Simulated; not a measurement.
# EuFe2P2: easy axis and its convergence

Wanted: the anisotropy energy of EuFe2P2 on more than one mesh.

Method: PBEsol with U = 6 eV on Eu f; plane-wave spin-polarised DFT, collinear, default PAW files, self-consistent single point.

### Step 1. The structure

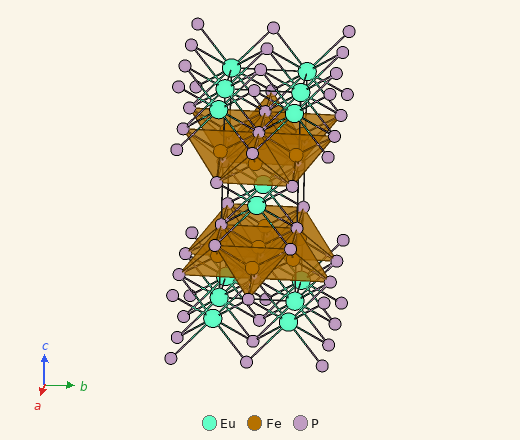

The cell as given, slightly off an axis (europium green, iron orange, phosphorus pink). 2×1×1 cells are drawn. This picture shows the conventional cell, with its axes. Some periodic images of atoms are drawn too.

Coordinates:

```cif
data_structure
_symmetry_space_group_name_H-M 'P 1'
_symmetry_Int_Tables_number 1
_cell_length_a 6.0251
_cell_length_b 6.0251
_cell_length_c 6.0251
_cell_angle_alpha 143.477
_cell_angle_beta 143.477
_cell_angle_gamma 52.610
_cell_volume 77.01
loop_
_atom_site_label
_atom_site_type_symbol
_atom_site_fract_x
_atom_site_fract_y
_atom_site_fract_z
_atom_site_occupancy
Eu1 Eu 0.00000 0.00000 0.00000 1
Fe2 Fe 0.75000 0.25000 0.50000 1
Fe3 Fe 0.25000 0.75000 0.50000 1
P4 P 0.65069 0.65069 0.00000 1
P5 P 0.34931 0.34931 0.00000 1
```

### Step 2. Self-consistent state

The anisotropy is taken about the ferromagnetic state from the start «ferro +++», the lowest with moments of 4 typed orders that finished (1 did not); other orders were not tried. Wavevectors q are in fractions of the reciprocal vectors of the smallest cell of the crystal, not of the conventional one.

File input.yaml:

```yaml
crystal:
  lattice:
    - [-1.8879861626, 1.8879861626, 5.4011464988]
    - [1.8879861626, -1.8879861626, 5.4011464988]
    - [1.8879861626, 1.8879861626, -5.4011464988]
  atoms:
    - { symbol: Eu, position: [0.0, 0.0, 0.0], spin: 7.0 }
    - { symbol: Fe, position: [0.75, 0.25, 0.5], spin: 2.8 }
    - { symbol: Fe, position: [0.25, 0.75, 0.5], spin: 2.8 }
    - { symbol: P, position: [0.65069117, 0.65069117, 0.0] }
    - { symbol: P, position: [0.34930883, 0.34930883, 0.0] }
magnetization:
  spin_polarized: true
kpoints:
  mp_grid: { grid: [14, 14, 14] }
hamiltonian:
  xc: pbesol
  hubbard: { sites: [{ species: Eu, l: f, u_eff: 6.0 }] }
scf:
  occupations: { method: fermi_dirac, width: 0.15 }
  lower_state_search: "off"
checkpoint:
  write: ground.run
  compress: false
  write_wavefunctions: false
  write_every: 100000
```

Started as:

```
dft run input.yaml --threads 4 --pin off --max-ram 8192MiB --backend cpu --events-out ev --progress --plain --runs-dir out
```

Numbers of over 12 decimals in the logs are rounded to 6 here.

The log of the run:

```text
basis.fft_grid_basis auto: the FFT boxes are laid along the combinations [[1, 0, 1], [0, 1, 1], [0, 0, 1]] of the cell's own vectors, 3.776, 3.776 and 6.025 Å long. The dense box has 27×27×45 points. Along the cell's own vectors, as sized, it would have 45×45×45, 2.78 times as many. Of the 16 symmetry operations that the crystal satisfies within crystal.symmetry.tolerance (time reversal apart; of a slab, those that k [...]
Eu: projections on atomic orbitals take those of the free atom [Kr 4d10] 4f7 5s2 5p6 5d0 6s2, of charge +0.00 (hamiltonian.pseudopotentials.projection_atoms); the dataset's partial waves leave at most 1.0e-3 of an orbital's norm unspanned inside its sphere
Fe: projections on atomic orbitals take those of the free atom [Ne] 3s2 3p6 3d6 4s2, of charge +0.00 (hamiltonian.pseudopotentials.projection_atoms); the dataset's partial waves leave at most 1.1e-6 of an orbital's norm unspanned inside its sphere
P: projections on atomic orbitals take those of the free atom [Ne] 3s2 3p3, of charge +0.00 (hamiltonian.pseudopotentials.projection_atoms); the dataset's partial waves leave at most 1.0e-7 of an orbital's norm unspanned inside its sphere
band count auto-derived: 44, from the close of a first SCF at 43 (N_el = 59.0; filled up to band 30; 43 by the electrons, moments and atoms)
Engine: dft, aarch64-unknown-linux-gnu
Pseudopotentials: kind: paw
Pseudopotential: Eu, paw, valence charge 17, recommended cutoff 420 eV (normal), Eu.paw
Pseudopotential: Fe, paw, valence charge 16, recommended cutoff 420 eV (normal), Fe.paw
Pseudopotential: P, paw, valence charge 5, recommended cutoff 420 eV (normal), P.paw
Functional definition: PBEsol
  exchange = pbesol_x
  correlation = pbesol_c
Crystal: 5 atoms, lattice volume = 77.009 Å³
Basis set: ecut = 420 eV, 1487 PW (Γ), FFT grids on a1+a3, a2+a3, a3
Bands: 43, of which v1, the nominal top of the filled ones, is band 30 counted from 1 (29 counted from 0)
Symmetry: 16 space group operations
Space group: I4/mmm (ITA 139), of the structure as read, at distance tolerance 4.3e-5 Å
Magnetic group: BNS 139.531 (UNI 1191), of the structure as read, at distance tolerance 4.3e-5 Å
k-points: 244 of 2744
Non-local potential: Eu, projectors of the file, l = 0: 3, l = 1: 2, l = 2: 2, l = 3: 3
Non-local potential: Fe, projectors of the file, l = 0: 3, l = 1: 2, l = 2: 3, l = 3: 1
Non-local potential: P, projectors of the file, l = 0: 2, l = 1: 2, l = 2: 2
PAW form: soft (Blöchl's): semilocal exchange-correlation on the pseudo side does not see the compensation charge
PAW frozen core: Eu, regenerated for the run's functional, and the local potential with it (the file was generated under x = pbe(κ = 0.804, μ = 0.219515), c = pbe(β = 0.066725))
PAW frozen core: Fe, regenerated for the run's functional, and the local potential with it (the file was generated under x = pbe(κ = 0.804, μ = 0.219515), c = pbe(β = 0.066725))
PAW frozen core: P, regenerated for the run's functional, and the local potential with it (the file was generated under x = pbe(κ = 0.804, μ = 0.219515), c = pbe(β = 0.066725))
PAW one-centre angular grid: Eu, 590 points (default); XC on 64 Gauss nodes
PAW one-centre angular grid: Fe, 590 points (default); XC on 64 Gauss nodes
PAW one-centre angular grid: P, 110 points (default); XC on 64 Gauss nodes
Initial density: superposition of atomic densities (chi_scale 0.1, normalization cell)
Starting moments: Σ|m| = 12.6 μB on 3 of 5 sites
Initial wavefunctions: pseudopotential atomic-orbital guess
Functional: x = pbesol(κ = 0.804, μ = 0.123457), c = pbesol(β = 0.046)
SCF iter   1: F=—  HF=-19044.258028 eV  |F-HF|=—  |Δ(HF+E_count)|=         —  Δρ=2.34e-1 (↑2.34e-1 ↓1.99e-1)  dr2=7.00e0  dr2_m=3.24e1  M=9.939 μB ∫|m|=10.312 μB  β_m=0.30  ethr=3.10e-3  ⟨swp⟩=6.5  Hψ=84345  notcnv=0  defer=8
[...]
E_vpaw       = -832.596678  (= ΣTr[D̂ρ^β])
  E_aug_tail   = 0.001791  (compensation charges beyond the density's cutoff)
  E_ewald      = -6163.556862
  E_core_change = 1.037427  (= ΣΔE_core)
  E_smearing   = -0.210081  (= −TS)
  E_closure    = 0.000000  (closes the sum)
  Σ components = -19046.872381   (vs F -19046.872381, Δ=0.00e0)
--- Band table (eV; the first three rows and the last of 488) ---
  k-point 0 ↑: bands = [... 26 lower, 12.8559, 12.8559, 13.6855, 13.9356, 14.0581, 14.3057, 14.3057, 14.6590, ... 9 higher]
  k-point 1 ↑: bands = [... 26 lower, 12.8338, 12.8378, 13.7505, 13.8394, 14.0018, 14.2134, 14.2535, 14.6782, ... 9 higher]
  k-point 2 ↑: bands = [... 26 lower, 12.7931, 12.8330, 13.6804, 13.8536, 13.8717, 13.9804, 14.0735, 14.7263, ... 9 higher]
  k-point 243 ↓: bands = [... 26 lower, 15.0912, 15.5059, 16.4132, 17.7063, 17.7063, 18.7844, 19.8459, 20.1890, ... 9 higher]
Bands: 44, of which v1, the nominal top of the filled ones, is band 30 counted from 1 (29 counted from 0)
Initial density: handed on by an earlier stage of this run
Starting moments: Σ|m| = 12.6 μB on 3 of 5 sites; this step starts from the density that it was given
iter 1 solved again at ethr=7.75e-7 eV; its pass at ethr=3.10e-3 eV (dr2=4.57e-4 eV) is discarded
SCF iter   1: F=—  HF=-19046.872381 eV  |F-HF|=—  |Δ(HF+E_count)|=         —  Δρ=3.79e-6 (↑3.79e-6 ↓3.04e-6)  dr2=4.51e-8  dr2_m=4.03e-10  M=6.975 μB ∫|m|=7.257 μB  β_m=0.30  ethr=7.75e-7  ⟨swp⟩=3.5  Hψ=152213  notcnv=0
eigensolver tolerance schedule: the retry pair's looser diagonalisation over-reported the residual by 10143.33 of it (diagonalisation noise at an unbounded share of the residual, at the tolerance the schedule requests for it); recorded, not acted on — ethr = c·dr2/N_el stays at c = 1.0e-1
preconditioner: auto → Kerker (q_TF=auto, 2.610 Å⁻¹)  [metal: Δε(μ)=0.005 eV  Ē_g=10.705 eV  σ=0.150 eV  W_gap=0.01  n_scr=24 (ndim 8)  ℏωp=27.1 eV  f_vac=0.000  D(μ)=2.68/eV (n_scr^D=24)]
spin=Collinear: Kerker preconditioning applied to the charge; magnetization (m = ρ↑ − ρ↓) channel mixes plain (no charge-response kernel on spin).
SCF iter   2: F=—  HF=-19046.872381 eV  |F-HF|=—  |Δ(HF+E_count)|=   4.55e-7  Δρ=3.30e-6 (↑2.92e-6 ↓3.30e-6)  dr2=2.65e-8  dr2_m=2.50e-10  M=6.975 μB ∫|m|=7.257 μB  β_m=0.25  ethr=7.64e-11  ⟨swp⟩=8.5  Hψ=96615  notcnv=0
SCF iter   3: F=-19046.872381 eV  HF=-19046.872381 eV  |F-HF|=4.42e-9  |Δ(HF+E_count)|=   1.83e-9  Δρ=1.42e-6 (↑9.51e-7 ↓1.42e-6)  dr2=8.54e-9  dr2_m=1.52e-10  M=6.975 μB ∫|m|=7.257 μB  ethr=4.50e-11  ⟨swp⟩=1.3  Hψ=46235  notcnv=0
SCF 2 converged in 3 iterations: F = -19046.872381 eV  dr2 = 8.54e-9
SCF converged after 24 iterations (21 of them on 43 bands)
Magnetization: 6.9748 μB (32.9874 up, 26.0126 down)
Absolute magnetization: 7.2574 μB (∫|ρ↑−ρ↓|, with the PAW one-centre terms)
Spin contamination: 0.2317 ħ² per cell (⟨S²⟩ above its minimum at these occupations)
Per-site moments (μB) at R_I (Å): [(6.874565, 1.289928), (-0.043232, 0.895734), (-0.043232, 0.895734), (-0.018570, 0.895734), (-0.018570, 0.895734)]
Free energy (F): -19046.872381 eV
Harris-Foulkes:  -19046.872381 eV  (|F-HF|=4.42e-9)
Internal energy: -19046.662296 eV  (E = F + TS)
E sigma→0 (E₀):  -19046.767338 eV
Entropy (-TS):   -0.210085 eV (-42.017 meV/atom)
Fermi energy:    14.534076 eV
--- Per-component energies (eV) ---
  E_band       = -430.395148
  E_kinetic    = 1219.752988
  E_local      = -7815.363192  (includes V_loc(G=0)·N_el)
  E_nonlocal   = 976.501108
  E_hartree    = 3339.870403
  E_xc         = -540.852586
  E_vxc        = -638.130126  (∫ρ·V_xc dr)
  E_hubbard    = 0.266564  (on-site DFT+U / exact-exchange correction)
  E_vhub       = -20.303889  (the Hubbard potential's part of the band-sum identity)
  E_paw        = -10064.319937  (= ΣΔE_a)
  E_vpaw       = -832.595149  (= ΣTr[D̂ρ^β])
  E_aug_tail   = 0.001791  (compensation charges beyond the density's cutoff)
  E_ewald      = -6163.556862
  E_core_change = 1.037427  (= ΣΔE_core)
  E_smearing   = -0.210085  (= −TS)
  E_closure    = 0.000000  (closes the sum)
  Σ components = -19046.872381   (vs F -19046.872381, Δ=0.00e0)
--- Band table (eV; the first three rows and the last of 488) ---
  k-point 0 ↑: bands = [... 26 lower, 12.8558, 12.8558, 13.6856, 13.9357, 14.0581, 14.3057, 14.3057, 14.6590, ... 10 higher]
  k-point 1 ↑: bands = [... 26 lower, 12.8337, 12.8377, 13.7505, 13.8395, 14.0018, 14.2134, 14.2536, 14.6782, ... 10 higher]
  k-point 2 ↑: bands = [... 26 lower, 12.7930, 12.8329, 13.6805, 13.8536, 13.8717, 13.9805, 14.0735, 14.7263, ... 10 higher]
  k-point 243 ↓: bands = [... 26 lower, 15.0913, 15.5059, 16.4132, 17.7063, 17.7063, 18.7844, 19.8459, 20.1890, ... 10 higher]
Occupation matrices written to <dir>
```

It took 71 s on 4 threads of Arm Neoverse V1, shared host; peak memory 1.5 GiB.

Reading the cycles: dr2 is the Hartree energy of the density residual (eV), the measure of convergence; HF is the Harris–Foulkes estimate of the energy, which meets the free energy F at convergence.

Site moment by atom:

| atom | site moment (μB) |
| --- | --- |
| Eu1 | 6.87 |
| Fe2 | -0.04 |
| Fe3 | -0.04 |
| P4 | -0.02 |
| P5 | -0.02 |

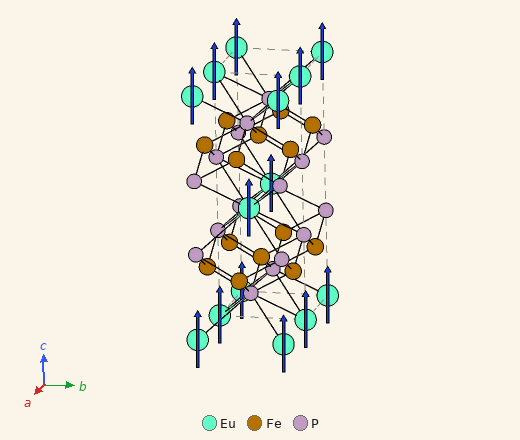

Site moment as arrows, the longest 6.87 μB. Up and down stand for the sign. Arrows give size and sign along the axis of quantisation, drawn up and down the page. 2×1×1 conventional cells are drawn. Some periodic images of atoms are drawn too.

### Step 3. Anisotropy on a 10×10×10 mesh

Without spin–orbit coupling the computed energy does not depend on the moments' direction. This run adds it in second variation and turns the moments along several directions.

input.yaml, the sections that differ from step 2:

```yaml
crystal:
  lattice:
    - [-1.8879861626, 1.8879861626, 5.4011464988]
    - [1.8879861626, -1.8879861626, 5.4011464988]
    - [1.8879861626, 1.8879861626, -5.4011464988]
  atoms:
    - { symbol: Eu, position: [0.0, 0.0, 0.0], spin: 6.9 }
    - { symbol: Fe, position: [0.75, 0.25, 0.5] }
    - { symbol: Fe, position: [0.25, 0.75, 0.5] }
    - { symbol: P, position: [0.65069117, 0.65069117, 0.0] }
    - { symbol: P, position: [0.34930883, 0.34930883, 0.0] }
output:
  eigenstates:
    nscf_kmesh: { grid: [10, 10, 10] }
    top_band: c90
    magnetocrystalline_anisotropy: {}
checkpoint:
  read: ground.run
# magnetization, kpoints, hamiltonian, scf: as in step 2
```

The log of the run:

```text
Warning: checkpoint.read: spin seed differs: saved …, current …; the loaded state replaces the seed-built initial guess (but the starting_ns of a DFT+U solve that opens without the state's occupation matrices), so the run may converge into the producing seed's basin, or, where the symmetry group that follows from this deck's starting moments and starting_ns does not hold the saved magnetisation, lose that magnetisation at its first build. Where atoms have moved since the state was saved, this difference can also decide whether moments are moved with them. A self-consistent run of this deck without the state starts from its starting moments and, under a DFT+U term, its starting_ns
[...]
band count auto-derived: 41 (N_el = 59.0; filled up to band 30; 40 by the electrons, moments and atoms)
[...]
Crystal: 5 atoms, lattice volume = 77.009 Å³
Basis set: ecut = 420 eV, 1487 PW (Γ), FFT grids on a1+a3, a2+a3, a3
Bands: 41, of which v1, the nominal top of the filled ones, is band 30 counted from 1 (29 counted from 0)
Symmetry: 16 space group operations
[...]
k-points: 244 of 2744
[...]
Stability of the state it starts from, as read at its close in the collinear treatment: not read negative (Ritz values of 1 − χ₀K, real part plus size of imaginary part, from 0.41 to 0.42, by the mixing steps of its first SCF, on fewer bands, under the symmetry group of the SCF that read it); its run was given moments
[...]
SCF iter   3: F=-19046.872381 eV  HF=-19046.872381 eV  |F-HF|=1.16e-8  |Δ(HF+E_count)|=  3.64e-11  Δρ=1.78e-6 (↑1.78e-6 ↓1.48e-6)  dr2=1.24e-8  dr2_m=4.51e-11  M=6.975 μB ∫|m|=7.257 μB  ethr=1.25e-11  ⟨swp⟩=1.4  Hψ=51212  notcnv=0
SCF 1 converged in 3 iterations: F = -19046.872381 eV  dr2 = 1.24e-8
[...]
NSCF: frozen V_eff on 102 k-points
Magnetocrystalline anisotropy: 0 of 102 k-points coupled
Magnetocrystalline anisotropy: 64 of 102 k-points coupled
Magnetocrystalline anisotropy: 102 of 102 k-points coupled
WARN: output.eigenstates.magnetocrystalline_anisotropy: its error can be most of it. The directions' energies differ by 2.12e-4 eV, and taking the induced magnetisation to first order in the spin–orbit coupling leaves an estimated error of 1.26e-4 eV. Compare self-consistent runs with magnetization.spin_orbit
SCF converged after 3 iterations
Magnetization: 6.9748 μB (32.9874 up, 26.0126 down)
Absolute magnetization: 7.2574 μB (∫|ρ↑−ρ↓|, with the PAW one-centre terms)
[...]
Per-site moments (μB) at R_I (Å): [(6.874567, 1.289928), (-0.043230, 0.895734), (-0.043230, 0.895734), (-0.018571, 0.895734), (-0.018571, 0.895734)]
Free energy (F): -19046.872381 eV
[...]
Internal energy: -19046.662298 eV  (E = F + TS)
E sigma→0 (E₀):  -19046.767339 eV
Entropy (-TS):   -0.210083 eV (-42.017 meV/atom)
Fermi energy:    14.534054 eV
[...]
--- Band table (eV; the first three rows and the last of 488) ---
  k-point 0 ↑: bands = [... 26 lower, 12.8558, 12.8558, 13.6856, 13.9356, 14.0581, 14.3057, 14.3057, 14.6589, ... 7 higher]
  k-point 1 ↑: bands = [... 26 lower, 12.8337, 12.8377, 13.7505, 13.8394, 14.0018, 14.2134, 14.2536, 14.6782, ... 7 higher]
  k-point 2 ↑: bands = [... 26 lower, 12.7930, 12.8329, 13.6804, 13.8536, 13.8717, 13.9804, 14.0735, 14.7263, ... 7 higher]
  k-point 243 ↓: bands = [... 26 lower, 15.0912, 15.5059, 16.4132, 17.7063, 17.7063, 18.7844, 19.8459, 20.1890, ... 7 higher]
Occupation matrices written to <dir>
```

The job ended after 90 s (4 threads; peak memory 1.5 GiB).

Read from the output:

| Item | Value |
| --- | --- |
| free energy | -19046.8724 eV |
| magnetization | 6.975 μB |
| symmetry operations | 16 |
| final state | ferromagnetic |
| electrons in the Hubbard shells | 6.946 electrons |
| kernel scale | 1.006 |
| Goldstone residual | 0.007402 |
| uniaxial constants K1, K2 | 0.1539, 0.05027 meV |
| K1, K2 by tetrahedra | 0.1847, 0.07017 meV |

(Part 1 of 2 ends here.)

[Logs and program files are shortened in this print: banners, set-up blocks, solver, clock and traceback lines can be left out without a mark of their own.]

[Logs are printed without paths, hosts, clocks, repeated set-up lines and the standing remarks that a program may print on its own settings, such as how far it seeks lower states.]

[Hosts, paths, dates, database ids (printed as entryN), source tags and the programs' standing remarks are cut or masked in the printed files.]

[Where a cell is said to come from a database of computed structures, the database is the Materials Project.]
